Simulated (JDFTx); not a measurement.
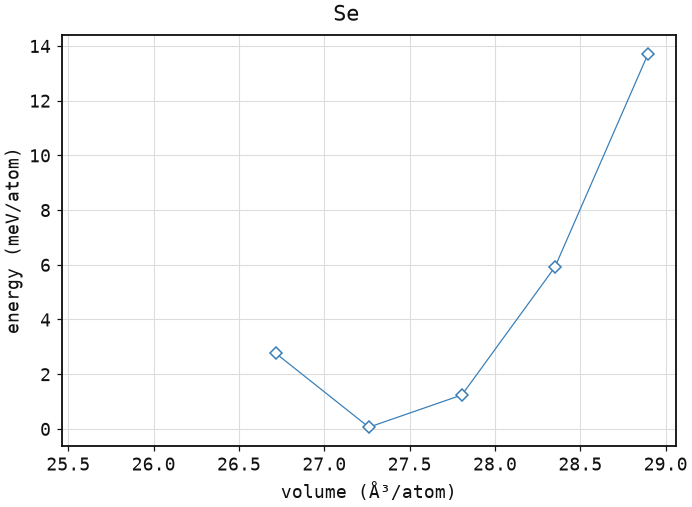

The plot gives the computed energy against volume for Se, space group P3_121 (No. 152).

Cell as given: a = 4.366 Å, b = 4.366 Å, c = 4.954 Å, α = 90.00°, β = 90.00°, γ = 120.00°; 3 atoms.

Calculation (JDFTx 1.7.0 (patched build)): plane-wave DFT, no spin polarisation; energies at scaled volumes of the given cell, shape and fractions fixed, counted from the fit's minimum, third-order Birch-Murnaghan fit. Level: PBEsol.

```csv
setting,value
k mesh,7×7×6
occupations,Fermi–Dirac
smearing width,0.05 eV
potentials,PseudoDojo SR PBEsol 0.4.1 standard
wave cutoff,1170 eV
density cutoff,9361 eV
```

The points at volume 25.63 Å³/atom and 26.17 Å³/atom are left out of the plot. What values does the calculation give there?

| volume (Å³/atom) | energy (meV/atom) |
| --- | --- |
| 25.63 | 21.65 |
| 26.17 | 9.80 |

Note: shape and atomic fractions are frozen while scaling, which makes layered, chain and framework solids too stiff.
